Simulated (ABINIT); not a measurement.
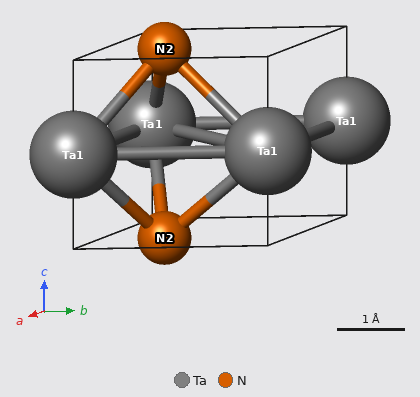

Fig. 1: The starting structure (ball-and-stick view of the cell of the calculation, seen slightly off an axis; atoms are numbered from 1 in the order of the input). An atom can appear more than once, as a periodic image. Near neighbours in the periodic cell (some may lie outside the picture): Ta has 6 N at 2.23 Å and 8 Ta at 2.88 to 2.94 Å; N has 6 Ta at 2.23 Å.

# TaN: geometry relaxation (part 1 of 2)

TaN (P-6m2, 2 atoms in the cell), computed with Kohn-Sham DFT of a periodic cell, PBE with D3, unnamed-code PAW PBE default generated set, frozen core, no spin polarisation (ABINIT 10.8.3).

The structure derives from an entry of the Crystallography Open Database.

## Input file
```
pp_dirpath "./"
pseudos "Ta.GGA_PBE-dft.xml, N.GGA_PBE-dft.xml"

acell 3*1.0
rprim
     5.5520153542     0.0000000000     0.0000000000
    -2.7760076771     4.8081863389     0.0000000000
     0.0000000000     0.0000000000     5.4480804173
ntypat 2
znucl 73 7
natom 2
typat 1 2
xcart
     0.0000000000     0.0000000000     1.4415000000
     1.4690000001     0.8481275453     0.0000000000 Angstrom
chkprim 0
chksymtnons 0
tolsym 1.0e-6

ecut 16.0
pawecutdg 32.0
pawxcdev 0
pawovlp -1

kptopt 1
ngkpt 10 10 9
nshiftk 1
shiftk 0.0 0.0 0.0

ixc 11
vdw_xc 6

nband 13
occopt 3
tsmear 0.00183747

nstep 100
tolvrs 1.0e-9

iomode 3
prtwf 0
prtden 0
prteig 0
prtebands 0
enunit 2

ionmov 2
ntime 60
tolmxf 5.0e-5
optcell 2
dilatmx 1.08
ecutsm 0.5
```

Hardware: 1 thread of Arm Neoverse V2, 24 GiB of memory available, shared host.

Run as:
```bash
abinit run.abi > log 2>&1
```

## Log
```
.Version 10.8.3 of ABINIT
 Symmetries : space group P-6 m 2 (#187); Bravais hP (primitive hexag.)
================================================================================
 Values of the parameters that define the memory need of the present run
     intxc =       0    ionmov =       2      iscf =      17    lmnmax =      26
     lnmax =       8     mgfft =      24  mpssoang =       4    mqgrid =    3001
     natom =       2  nloc_mem =       2    nspden =       1   nspinor =       1
    nsppol =       1      nsym =      12    n1xccc =       1    ntypat =       2
    occopt =       3   xclevel =       2
       mpw =         580          nfft =       13824          nkpt =          70
 PAW method is used; the additional fine FFT grid is defined by:
   mgfftf=        32    nfftf =     30720
================================================================================
================================================================================

--------------------------------------------------------------------------------
------------- Echo of variables that govern the present computation ------------
--------------------------------------------------------------------------------
 -outvars: echo values of preprocessed input variables --------
            acell      1.0000000000E+00  1.0000000000E+00  1.0000000000E+00 Bohr
              amu      1.80947900E+02  1.40067400E+01
          chkprim           0
      chksymtnons           0
          dilatmx      1.08000000E+00
             ecut      1.60000000E+01 Hartree
           ecutsm      5.00000000E-01 Hartree
           enunit           2
           ionmov           2
                       outvar_i_n : Printing only first  50 k-points.
              ixc          11
                       outvar_i_n : Printing only first  50 k-points.
         kptrlatt       10    0    0      0   10    0      0    0    9
          kptrlen      4.90327238E+01
            natom           2
            nband          13
            ngfft          24      24      24
          ngfftdg          32      32      30
             nkpt          70
            nstep         100
             nsym          12
            ntime          60
           ntypat           2
                       prtocc : prtvol=0, do not print more k-points.
           occopt           3
          optcell           2
        pawecutdg      3.20000000E+01 Hartree
          pawovlp     -1.0000000000E+00
         pawxcdev           0
           prtden           0
        prtebands           0
           prteig           0
            prtwf           0
            rprim      5.5520153542E+00  0.0000000000E+00  0.0000000000E+00
                      -2.7760076771E+00  4.8081863389E+00  0.0000000000E+00
                       0.0000000000E+00  0.0000000000E+00  5.4480804173E+00
          spgroup         187
           tolsym      1.00000000E-06
           tolvrs      1.00000000E-09
           tsmear      1.83747000E-03 Hartree
            typat      1  2
           useylm           1
           vdw_xc           6
                       outvars : Printing only first  50 k-points.
           xangst      0.0000000000E+00  0.0000000000E+00  1.4415000000E+00
                       1.4689999990E+00  8.4812754486E-01  9.7689735801E-10
            xcart      0.0000000000E+00  0.0000000000E+00  2.7240402105E+00
                       2.7760076771E+00  1.6027287796E+00  1.8460684598E-09
             xred      0.0000000000E+00  0.0000000000E+00  5.0000000034E-01
                       6.6666666667E-01  3.3333333333E-01  3.3884750561E-10
            znucl       73.00000    7.00000

================================================================================

 chkinp: Checking input parameters for consistency.

================================================================================
== DATASET  1 ==================================================================

--- !DatasetInfo
iteration_state: {dtset: 1, }
dimensions: {natom: 2, nkpt: 70, mband: 13, nsppol: 1, nspinor: 1, nspden: 1, mpw: 580, }
cutoff_energies: {ecut:  16.0, pawecutdg:  32.0, }
electrons: {nelect:   1.80000000E+01, charge:   0.00000000E+00, occopt:   3.00000000E+00, tsmear:   1.83747000E-03, }
meta: {optdriver: 0, ionmov: 2, optcell: 2, iscf: 17, paral_kgb: 0, }
...

 Exchange-correlation functional for the present dataset will be:
  GGA: Perdew-Burke-Ernzerhof functional - ixc=11
  J.P.Perdew, K.Burke, M.Ernzerhof, PRL 77, 3865 (1996)

 Real(R)+Recip(G) space primitive vectors, cartesian coordinates (Bohr,Bohr^-1):
 R(1)=  5.5520154  0.0000000  0.0000000  G(1)=  0.1801148  0.1039893  0.0000000
 R(2)= -2.7760077  4.8081863  0.0000000  G(2)=  0.0000000  0.2079786  0.0000000
 R(3)=  0.0000000  0.0000000  5.4480804  G(3)=  0.0000000  0.0000000  0.1835509
 Unit cell volume ucvol=  1.4543718E+02 bohr^3
 Angles (23,13,12)=  9.00000000E+01  9.00000000E+01  1.20000000E+02 degrees

 Coarse grid specifications (used for wave-functions):

 getcut: wavevector=  0.0000  0.0000  0.0000  ngfft=  24  24  24
         ecut(hartree)=     18.662   => boxcut(ratio)=   2.22286

 getcut : COMMENT -
  Note that boxcut > 2.2 ; recall that boxcut=Gcut(box)/Gcut(sphere) = 2
  is sufficient for exact treatment of convolution.
  Such a large boxcut is a waste : you could raise ecut
  e.g. ecut=   23.053184 Hartrees makes boxcut=2

 Fine grid specifications (used for densities):

 getcut: wavevector=  0.0000  0.0000  0.0000  ngfft=  32  32  30
         ecut(hartree)=     37.325   => boxcut(ratio)=   2.00223

--- Pseudopotential description ------------------------------------------------
- pspini: atom type   1  psp file is ./Ta.GGA_PBE-dft.xml
 Pseudopotential format is: paw10
 basis_size (lnmax)=  8 (lmn_size= 26), orbitals=   0   0   0   1   1   2   2   3
 Spheres core radius: rc_sph= 2.63805767
 Shapefunction is NUMERIC type: directly read from atomic data file
 Radius for shape functions =  2.63805767
 Compensation charge density is not taken into account in XC energy/potential

- pspini: atom type   2  psp file is ./N.GGA_PBE-dft.xml
 Pseudopotential format is: paw10
 basis_size (lnmax)=  5 (lmn_size= 13), orbitals=   0   0   1   1   2
 Spheres core radius: rc_sph= 1.93318983
 Shapefunction is NUMERIC type: directly read from atomic data file
 Radius for shape functions =  1.93318983
 Compensation charge density is not taken into account in XC energy/potential

   7.61081383E+02                                ecore*ucvol(ha*bohr**3)
--------------------------------------------------------------------------------

================================================================================

=== [ionmov= 2] Broyden-Fletcher-Goldfarb-Shanno method (forces)
================================================================================

--- Iteration: ( 1/60) Internal Cycle: (1/1)
--------------------------------------------------------------------------------

---SELF-CONSISTENT-FIELD CONVERGENCE--------------------------------------------

--- !BeginCycle
iteration_state: {dtset: 1, itime: 1, icycle: 1, }
solver: {iscf: 17, nstep: 100, nline: 4, wfoptalg: 10, }
tolerances: {tolvrs: 1.00E-09, }
...

     iter   Etot(hartree)      deltaE(h)  residm     nres2
 ETOT  1  -68.464182210919    -6.846E+01 1.834E+00 1.320E+01
 ETOT  2  -69.101273839763    -6.371E-01 3.153E-02 9.927E+00
 ETOT  3  -69.077573157226     2.370E-02 6.699E-03 7.563E-01
 ETOT  4  -69.077997387707    -4.242E-04 2.083E-03 4.639E-02
 ETOT  5  -69.077938761811     5.863E-05 4.222E-04 3.865E-03
 ETOT  6  -69.077932328072     6.434E-06 7.790E-04 4.694E-04
 ETOT  7  -69.077931104230     1.224E-06 1.359E-04 3.168E-05
 ETOT  8  -69.077931106916    -2.686E-09 5.707E-04 4.786E-07
 ETOT  9  -69.077931105700     1.215E-09 5.120E-05 4.654E-08
 ETOT 10  -69.077931105687     1.333E-11 2.697E-04 9.017E-09
 ETOT 11  -69.077931105675     1.181E-11 1.846E-05 5.825E-10

 At SCF step   11       nres2   =  5.82E-10 < tolvrs=  1.00E-09 =>converged.

 Cartesian components of stress tensor (hartree/bohr^3)
  sigma(1 1)=  5.60827004E-05  sigma(3 2)=  0.00000000E+00
  sigma(2 2)=  5.60827009E-05  sigma(3 1)=  0.00000000E+00
  sigma(3 3)= -3.22471248E-05  sigma(2 1)=  0.00000000E+00

--- !ResultsGS
iteration_state: {dtset: 1, itime: 1, icycle: 1, }
comment   : Summary of ground state results
lattice_vectors:
- [  5.5520154,   0.0000000,   0.0000000, ]
- [ -2.7760077,   4.8081863,   0.0000000, ]
- [  0.0000000,   0.0000000,   5.4480804, ]
lattice_lengths: [   5.55202,    5.55202,    5.44808, ]
lattice_angles: [ 90.000,  90.000, 120.000, ] # degrees, (23, 13, 12)
lattice_volume:   1.4543718E+02
convergence: {deltae:  1.181E-11, res2:  5.825E-10, residm:  1.846E-05, diffor: null, }
etotal    :  -6.90779311E+01
entropy   :   0.00000000E+00
fermie    :   4.55742548E-01
cartesian_stress_tensor: # hartree/bohr^3
- [  5.60827004E-05,   0.00000000E+00,   0.00000000E+00, ]
- [  0.00000000E+00,   5.60827009E-05,   0.00000000E+00, ]
- [  0.00000000E+00,   0.00000000E+00,  -3.22471248E-05, ]
pressure_GPa:  -7.8376E-01
xred      :
- [  0.0000E+00,   0.0000E+00,   5.0000E-01, Ta]
- [  6.6667E-01,   3.3333E-01,   3.3885E-10,  N]
cartesian_forces: # hartree/bohr
- [ -9.69970381E-29,  -5.60012660E-29,  -0.00000000E+00, ]
- [  9.69970381E-29,   5.60012660E-29,  -0.00000000E+00, ]
force_length_stats: {min:   1.12002532E-28, max:   1.12002532E-28, mean:   1.12002532E-28, }
...

 Integrated electronic density in atomic spheres:
 ------------------------------------------------
 Atom  Sphere_radius  Integrated_density
    1        2.63806         11.65573480
    2        1.93319          5.06499120

---OUTPUT-----------------------------------------------------------------------

 Cartesian coordinates (xcart) [bohr]
  0.00000000000000E+00  0.00000000000000E+00  2.72404021049607E+00
  2.77600767710000E+00  1.60272877963333E+00  1.84606845976405E-09
 Reduced coordinates (xred)
  0.00000000000000E+00  0.00000000000000E+00  5.00000000338847E-01
  6.66666666666667E-01  3.33333333333333E-01  3.38847505609863E-10
 Cartesian forces (fcart) [Ha/bohr]; max,rms= 9.69970E-29 6.46647E-29 (free atoms)
 -9.69970380617716E-29 -5.60012660360081E-29 -0.00000000000000E+00
  9.69970380617716E-29  5.60012660360081E-29 -0.00000000000000E+00
 Gradient of E wrt nuclear positions in reduced coordinates (gred)
  5.38529044630877E-28 -8.71827827278622E-44  0.00000000000000E+00
 -5.38529044630877E-28 -4.73418698473202E-44 -0.00000000000000E+00
 Scale of Primitive Cell (acell) [bohr]
  1.00000000000000E+00  1.00000000000000E+00  1.00000000000000E+00
 Real space primitive translations (rprimd) [bohr]
  5.55201535420000E+00  0.00000000000000E+00  0.00000000000000E+00
 -2.77600767710000E+00  4.80818633890000E+00  0.00000000000000E+00
  0.00000000000000E+00  0.00000000000000E+00  5.44808041730000E+00
 Unitary Cell Volume (ucvol) [Bohr^3]=  1.45437184368947E+02
 Angles (23,13,12)= [degrees]
  9.00000000000000E+01  9.00000000000000E+01  1.20000000000198E+02
 Lengths [Bohr]
  5.55201535420000E+00  5.55201535416669E+00  5.44808041730000E+00
 Stress tensor in cartesian coordinates (strten) [Ha/bohr^3]
  5.60827003528094E-05  0.00000000000000E+00  0.00000000000000E+00
  0.00000000000000E+00  5.60827009292927E-05  0.00000000000000E+00
  0.00000000000000E+00  0.00000000000000E+00 -3.22471247954786E-05
 Total energy (etotal) [Ha]= -6.90779311056753E+01

--- Iteration: ( 2/60) Internal Cycle: (1/1)
--------------------------------------------------------------------------------

---SELF-CONSISTENT-FIELD CONVERGENCE--------------------------------------------

--- !BeginCycle
iteration_state: {dtset: 1, itime: 2, icycle: 1, }
solver: {iscf: 17, nstep: 100, nline: 4, wfoptalg: 10, }
tolerances: {tolvrs: 1.00E-09, }
...

     iter   Etot(hartree)      deltaE(h)  residm     nres2
 ETOT  1  -69.077972921075    -6.908E+01 1.243E-02 9.921E-03
 ETOT  2  -69.077952840073     2.008E-05 4.307E-05 4.820E-04
 ETOT  3  -69.077951543031     1.297E-06 2.673E-05 3.931E-05
 ETOT  4  -69.077951517074     2.596E-08 1.943E-05 5.428E-06
 ETOT  5  -69.077951506462     1.061E-08 6.802E-06 5.456E-07
 ETOT  6  -69.077951507094    -6.323E-10 1.048E-05 2.203E-08
 ETOT  7  -69.077951507048     4.665E-11 2.799E-06 1.881E-09
 ETOT  8  -69.077951507058    -1.006E-11 8.739E-06 5.932E-11

 At SCF step    8       nres2   =  5.93E-11 < tolvrs=  1.00E-09 =>converged.

 Cartesian components of stress tensor (hartree/bohr^3)
  sigma(1 1)=  1.16172198E-05  sigma(3 2)=  0.00000000E+00
  sigma(2 2)=  1.16172204E-05  sigma(3 1)=  0.00000000E+00
  sigma(3 3)= -2.19426787E-05  sigma(2 1)=  0.00000000E+00

--- !ResultsGS
iteration_state: {dtset: 1, itime: 2, icycle: 1, }
comment   : Summary of ground state results
lattice_vectors:
- [  5.5426742,   0.0000000,   0.0000000, ]
- [ -2.7713371,   4.8000967,   0.0000000, ]
- [  0.0000000,   0.0000000,   5.4533510, ]
lattice_lengths: [   5.54267,    5.54267,    5.45335, ]
lattice_angles: [ 90.000,  90.000, 120.000, ] # degrees, (23, 13, 12)
lattice_volume:   1.4508843E+02
convergence: {deltae: -1.006E-11, res2:  5.932E-11, residm:  8.739E-06, diffor: null, }
etotal    :  -6.90779515E+01
entropy   :   0.00000000E+00
fermie    :   4.56973935E-01
cartesian_stress_tensor: # hartree/bohr^3
- [  1.16172198E-05,   0.00000000E+00,   0.00000000E+00, ]
- [  0.00000000E+00,   1.16172204E-05,   0.00000000E+00, ]
- [  0.00000000E+00,   0.00000000E+00,  -2.19426787E-05, ]
pressure_GPa:  -1.2668E-02
xred      :
- [ -2.3294E-29,  -1.1647E-29,   5.0000E-01, Ta]
- [  6.6667E-01,   3.3333E-01,   3.3885E-10,  N]
cartesian_forces: # hartree/bohr
- [ -0.00000000E+00,  -0.00000000E+00,  -0.00000000E+00, ]
- [ -0.00000000E+00,  -0.00000000E+00,  -0.00000000E+00, ]
force_length_stats: {min:   0.00000000E+00, max:   0.00000000E+00, mean:   0.00000000E+00, }
...

 Integrated electronic density in atomic spheres:
 ------------------------------------------------
 Atom  Sphere_radius  Integrated_density
    1        2.63806         11.65783466
    2        1.93319          5.07195447

---OUTPUT-----------------------------------------------------------------------
```
